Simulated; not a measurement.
# Rb: the cost of one run

Computed with an electronic-structure code (DFT PBEsol, scalar-relativistic, plane waves, PAW, unless a step's input says otherwise).

**1. Starting point**

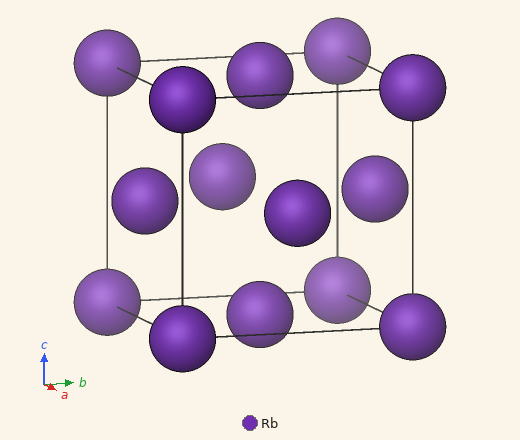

Start, viewed slightly off an axis; rubidium purple. Atoms on the faces are drawn again on the opposite ones. The cell drawn here is the conventional one.

Structure file:

```
Rb
1.0
     0.00000    3.63988    3.63988
     3.63988    0.00000    3.63988
     3.63988    3.63988    0.00000
Rb
1
Direct
  0.00000 0.00000 0.00000
```

This is candidate A: structure listed in a database for this formula (Fm-3m, No. 225).

(A quick probe on a coarse mesh, which set the mesh and smearing, is not shown.)

**3. Full relaxation (candidate A)**

Input file input.yaml:

```yaml
crystal:
  lattice:
    - [0.0, 3.63988467, 3.63988467]
    - [3.63988467, 0.0, 3.63988467]
    - [3.63988467, 3.63988467, 0.0]
  atoms:
    - { symbol: Rb, position: [0.0, 0.0, 0.0] }
basis:
  ecutwfc: 420
kpoints:
  mp_grid: { grid: [14, 14, 14] }
hamiltonian:
  xc: pbesol
scf:
  occupations: { method: gaussian, width: 0.1 }
output:
  forces: true
  stress: true
  eigenvalues: true
relax:
  adjacent_minimum: "off"
  f_tol: 0.01
  max_steps: 80
  cell: { stress_tol: 0.05 }
```

What time and memory should one allow on 1 thread of an x86-64 CPU, shared host?

About 8.2 s, with a peak of 0.46 GiB.
